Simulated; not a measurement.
## From LDA to G0W0: KMgH3 (Pm-3m)

Wanted: the gap of KMgH3 (Pm-3m) with a many-body correction, and the time that it takes.

Main program and level: unnamed code; LDA, then G0W0 on it, plane waves, PAW.

**1. The starting structure**

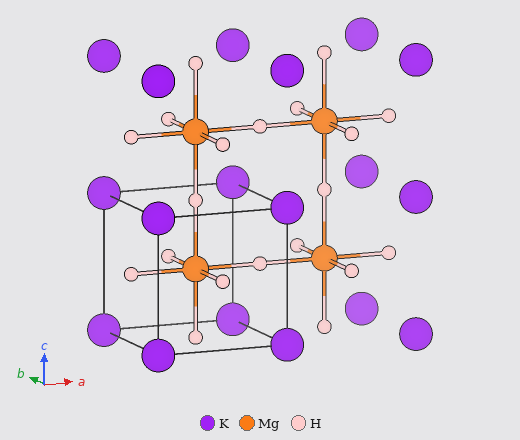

Start, viewed slightly off an axis; potassium purple, magnesium orange, hydrogen pink. 2×1×2 cells are drawn. Some periodic images of atoms are drawn too.

The cell and positions come from the Crystallography Open Database and are kept as given unless a step says otherwise. The default PAW set here is soft_2. Its files were made with PBE.

**2. Bands along the symmetry lines**

Levels along a band path and on the mesh show where this functional puts the band edges.

This step: DFT, LDA, plane waves, PAW.

The input, input.yaml:

```yaml
crystal:
  lattice:
    - [4.025, 0.0, 0.0]
    - [0.0, 4.025, 0.0]
    - [0.0, 0.0, 4.025]
  atoms:
    - { symbol: K, position: [0.0, 0.0, 0.0] }
    - { symbol: Mg, position: [0.5, 0.5, 0.5] }
    - { symbol: H, position: [0.0, 0.5, 0.5] }
    - { symbol: H, position: [0.5, 0.0, 0.5] }
    - { symbol: H, position: [0.5, 0.5, 0.0] }
kpoints:
  mp_grid: { grid: [6, 6, 6] }
  band_path:
    path:
      - [[0.0, 0.0, 0.0], [0.0, 0.5, 0.0], [0.5, 0.5, 0.0], [0.0, 0.0, 0.0], [0.5, 0.5, 0.5], [0.0, 0.5, 0.0]]
      - [[0.5, 0.5, 0.5], [0.5, 0.5, 0.0]]
    npoints: 10
hamiltonian:
  xc: lda
scf:
  occupations: { method: fermi_dirac, width: 0.02 }
  n_extra_bands: 5
output:
  eigenvalues: true
  forces: true
  stress: true
  write_density: true
  write_potential: true
  elf: true
  volumetric_format: npy
```

The run is started by

```
$ dft run input.yaml --threads 3 --pin off --max-ram 92160MiB --backend cuda --events-out ev --progress --plain --runs-dir out --devices 1 --max-vram 13GiB
```

Numbers of over 12 decimals in the logs are rounded to 6 here.

Log:

```text
scf.n_extra_bands = 5 over 11 filled bands (N_el = 22.0): the run solves 16 bands
GPUs: using 1 of 1 available (devices: 1).
Engine: dft, x86_64-unknown-linux-gnu
Pseudopotentials: kind: paw
Pseudopotential: K, paw, valence charge 9, recommended cutoff 420 eV (normal), K.paw
Pseudopotential: Mg, paw, valence charge 10, recommended cutoff 420 eV (normal), Mg.paw
Pseudopotential: H, paw, valence charge 1, recommended cutoff 420 eV (normal), H.paw
Functional definition: SPW92
  exchange = slater_x
  correlation = pw_c
device memory: the entry about to start is reckoned to put 0.8 GiB on a device that reports 51.2 GiB free (of which the cap on the GPU budget leaves the run 13.0 GiB)
GPU FFT provider: cuFFT
GPU libraries: cuBLAS 13.8.2, cuFFT 12.4.0, cuSOLVER 12.3.4
Crystal: 5 atoms, lattice volume = 65.208 Å³
Basis set: ecut = 420 eV, 1309 PW (Γ)
Bands: 16, of which v1, the nominal top of the filled ones, is band 11 counted from 1 (10 counted from 0)
Symmetry: 48 space group operations
Space group: Pm-3m (ITA 221), of the structure as read, at distance tolerance 4.0e-5 Å
k-points: 20 of 216
Non-local potential: K, projectors of the file, l = 0: 3, l = 1: 2, l = 2: 2
Non-local potential: Mg, projectors of the file, l = 0: 3, l = 1: 2, l = 2: 1
Non-local potential: H, projectors of the file, l = 0: 2, l = 1: 1
PAW form: soft (Blöchl's): semilocal exchange-correlation on the pseudo side does not see the compensation charge
PAW frozen core: K, regenerated for the run's functional, and the local potential with it (the file was generated under x = pbe(κ = 0.804, μ = 0.219515), c = pbe(β = 0.066725))
PAW frozen core: Mg, regenerated for the run's functional, and the local potential with it (the file was generated under x = pbe(κ = 0.804, μ = 0.219515), c = pbe(β = 0.066725))
PAW one-centre angular grid: K, 110 points (default); XC on 64 Gauss nodes
PAW one-centre angular grid: Mg, 110 points (default); XC on 64 Gauss nodes
PAW one-centre angular grid: H, 110 points (default); XC on 64 Gauss nodes
Initial density: superposition of atomic densities (neutral atoms: chi_scale 0, normalization atom), corrected by the library's trained network
Initial wavefunctions: pseudopotential atomic-orbital guess
GPU buffer pool allocated for 19683 grid points (all kernels)
GPU transforms: local potential and band sums: pruned to the plane-wave sphere, on 27×27×27
Functional: x = slater, c = lda
SCF iter   1: F=—  HF=-3446.312319 eV  |F-HF|=—  |Δ(HF+E_count)|=         —  Δρ=1.16e-2  dr2=6.38e-2  ethr=1.77e-3  ⟨swp⟩=5.9  Hψ=1863  notcnv=0
preconditioner: auto → Resta (q_TF=auto, 2.276 Å⁻¹)  ε∞=2.4  [insulator: Δε(μ)=1.909 eV  Ē_g=13.391 eV  σ=0.020 eV  W_gap=1.00  n_scr=18 (ndim 8)  ℏωp=15.9 eV  f_vac=0.000  D(μ)=0.00/eV (n_scr^D=0)  ε∞_Penn≈2.4]
SCF iter   2: F=—  HF=-3446.290132 eV  |F-HF|=—  |Δ(HF+E_count)|=   2.22e-2  Δρ=5.09e-3  dr2=1.33e-2  ethr=2.90e-4  ⟨swp⟩=1.6  Hψ=493  notcnv=0  defer=10
SCF iter   3: F=—  HF=-3446.285087 eV  |F-HF|=—  |Δ(HF+E_count)|=   5.04e-3  Δρ=4.19e-4  dr2=4.69e-5  ethr=6.03e-5  ⟨swp⟩=2.0  Hψ=437  notcnv=0  defer=20
SCF iter   4: F=—  HF=-3446.285155 eV  |F-HF|=—  |Δ(HF+E_count)|=   6.79e-5  Δρ=5.97e-5  dr2=2.09e-6  ethr=2.13e-7  ⟨swp⟩=2.9  Hψ=562  notcnv=0  defer=20
iter 5 did not close the SCF: its close was put off for the readings that it lacked (scf_convergence_deferred on its scf_iter line)
SCF iter   5: F=-3446.285156 eV  HF=-3446.285156 eV  |F-HF|=5.33e-8  |Δ(HF+E_count)|=   2.65e-7  Δρ=1.32e-5  dr2=5.39e-8  ethr=9.49e-9  ⟨swp⟩=2.0  Hψ=520  notcnv=0  defer=20
SCF iter   6: F=-3446.285156 eV  HF=-3446.285156 eV  |F-HF|=1.85e-9  |Δ(HF+E_count)|=   3.19e-8  Δρ=1.98e-6  dr2=2.87e-9  ethr=2.45e-10  ⟨swp⟩=8.9  Hψ=2062  notcnv=0
SCF 1 converged in 6 iterations: F = -3446.285156 eV  dr2 = 2.87e-9
  greatest PAW one-centre occupation: 1.000 electrons in one spin orbital (limit 2), on the Mg atom at site 1 (counted from 0), in its partial waves of l = 0
device memory: the entry about to start is reckoned to put 1.0 GiB on a device that reports 51.1 GiB free (of which the cap on the GPU budget leaves the run 13.0 GiB)
NSCF: frozen V_eff on 62 k-points, pencils in batches of 32, up to order 72
SCF converged after 6 iterations
Free energy (F): -3446.285156 eV
Harris-Foulkes:  -3446.285156 eV  (|F-HF|=1.85e-9)
Internal energy: -3446.285156 eV  (E = F + TS)
E sigma→0 (E₀):  -3446.285156 eV
Fermi energy:    4.014132 eV
--- Per-component energies (eV) ---
  E_band       = -474.808171
  E_kinetic    = 369.127050
  E_local      = -2262.695927  (includes V_loc(G=0)·N_el)
  E_nonlocal   = 115.227376
  E_hartree    = 799.843767
  E_xc         = -188.212480
  E_vxc        = -235.486839  (∫ρ·V_xc dr)
  E_paw        = -1015.103387  (= ΣΔE_a)
  E_vpaw       = -60.665155  (= ΣTr[D̂ρ^β])
  E_aug_tail   = -0.003154  (compensation charges beyond the density's cutoff)
  E_ewald      = -1264.876380
  E_core_change = 0.407979  (= ΣΔE_core)
  E_smearing   = -0.000000  (= −TS)
  E_closure    = 0.000000  (closes the sum)
  Σ components = -3446.285156   (vs F -3446.285156, Δ=0.00e0)
--- Forces (eV/Å), atoms counted from 1 ---
  atom   1  K      0.00000000    -0.00000000     0.00000000
  atom   2  Mg    -0.00000000    -0.00000000     0.00000000
  atom   3  H      0.00000000     0.00000000    -0.00000000
  atom   4  H     -0.00000000     0.00000000    -0.00000000
  atom   5  H      0.00000000     0.00000000     0.00000000
  max |Σ_I F_I| component: 1.05e-27 eV/Å
--- Stress (GPa, compression-positive) ---
       -2.944723       0.000000      -0.000000
       -0.000000      -2.944723       0.000000
        0.000000       0.000000      -2.944723
  P = ⅓ Tr σ = -2.9447 GPa (-29.447 kbar)
--- Band table (eV; the first three rows and the last of 20) ---
  k-point 0: bands = [... 7 lower, -9.4530, -2.6508, 2.4807, 2.4807, 8.4658, 8.4658, 8.4658, 10.8138, ... 1 higher]
  k-point 1: bands = [... 7 lower, -9.4476, -2.3831, 2.0352, 2.5896, 8.3631, 8.3631, 8.6227, 10.1054, ... 1 higher]
  k-point 2: bands = [... 7 lower, -9.4368, -1.6611, 0.9686, 2.8342, 8.1459, 8.1459, 8.9982, 9.3969, ... 1 higher]
  k-point 19: bands = [... 7 lower, -9.5973, 0.8146, 0.8146, 0.8146, 5.0316, 8.3310, 8.3310, 8.3310, ... 1 higher]
```

Run time: 7.5 s. Hardware: 1 × NVIDIA H100 80GB HBM3 (shared by 6 runs) with 3 threads of AMD EPYC 7R13 (Zen 3), shared host; peak memory 0.88 GiB; 3.3 s of CPU time.

The column dr2 measures how far the density is from self-consistency, as an energy; F and HF (Harris–Foulkes) agree once it is small.

Numbers from this step:

| Quantity | Value |
| --- | --- |
| pressure | -2.945 GPa |
| filled bands | 11 |
| gap | 2.057 eV |
| valence top at | X |
| conduction bottom at | R |
| least direct gap | 4.217 eV |

Over mesh and path the gap is 2.057 eV, from k = (0.000, 0.500, 0.000) to k = (0.500, 0.500, 0.500). The least direct gap found is 4.217 eV, at k = (0.500, 0.500, 0.500).

Electronic bands along the path, in eV, zero at the top of the highest nominally filled band:

| point | band 8 | band 9 | band 10 | band 11 | band 12 | band 13 | band 14 | band 15 |
| --- | --- | --- | --- | --- | --- | --- | --- | --- |
| Γ | -12.43 | -5.63 | -0.49 | -0.49 | 5.49 | 5.49 | 5.49 | 7.84 |
| X | -12.41 | -3.93 | -2.87 | 0.00 | 5.06 | 5.06 | 5.54 | 7.32 |
| M | -12.39 | -3.02 | -1.99 | -1.99 | 3.27 | 6.01 | 6.59 | 6.59 |
| Γ | -12.43 | -5.63 | -0.49 | -0.49 | 5.49 | 5.49 | 5.49 | 7.84 |
| R | -12.57 | -2.16 | -2.16 | -2.16 | 2.06 | 5.36 | 5.36 | 5.36 |
| X | -12.41 | -3.93 | -2.87 | 0.00 | 5.06 | 5.06 | 5.54 | 7.32 |
| jump to R | -12.57 | -2.16 | -2.16 | -2.16 | 2.06 | 5.36 | 5.36 | 5.36 |
| M | -12.39 | -3.02 | -1.99 | -1.99 | 3.27 | 6.01 | 6.59 | 6.59 |

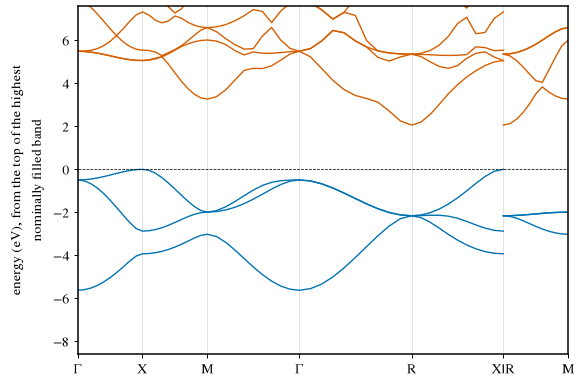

Electronic bands along the path; lines of filled and empty bands in two colours.

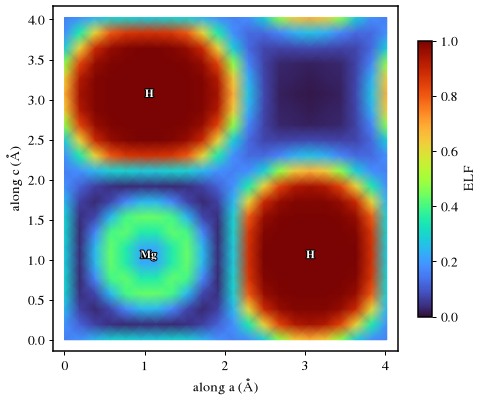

ELF in the ac plane at fractional y = 0.500, with atoms of Mg and H within 0.2 Å of it. It is the smooth field of the valence electrons, not physical close to the nuclei. The map starts off the cell's origin, so that atoms lie inside it.

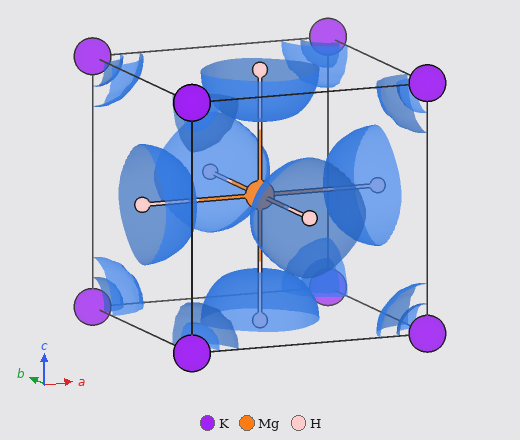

Surface of ELF = 0.85.

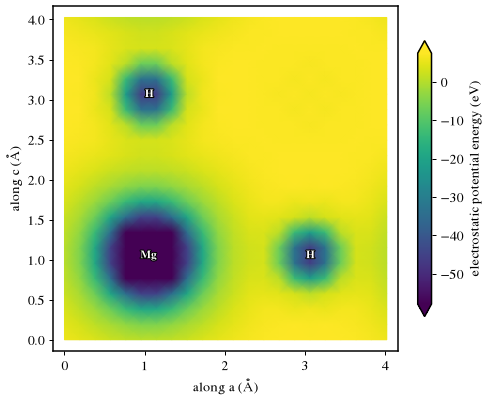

Electrostatic potential energy in the ac plane at fractional y = 0.500, with atoms of Mg and H within 0.2 Å of it. With pseudopotentials it is smooth inside the atoms' cores, unlike the true potential. The map starts off the cell's origin, so that atoms lie inside it.

(Part 1 of 2 ends here.)

[Paths, hosts, dates, memory and timing lines, banners, echoed tables and standing remarks are left out of the program output.]

[Logs are printed without paths, hosts, clocks, repeated set-up lines and the standing remarks that a program may print on its own settings, such as how far it seeks lower states.]

[Runs of the session that timed out or met a known fault of the program may be left out.]

[Cells called generated may have been cut or substituted from an entry of the Crystallography Open Database or the Materials Project.]

[Hosts, paths, dates, database ids (printed as entryN), source tags and the programs' standing remarks are cut or masked in the printed files.]

[Where an RPA ε∞ is given, it is that of the G0W0 mesh and is not shown converged in it. Names of k-points follow the symmetry that the program found, which can be lower than the space group named. Band edges on a path are those of the sampled points; other points can move an edge, and change direct to indirect where valleys lie close.]

[Hybrid gaps are those of their k-mesh and are not shown converged in it.]
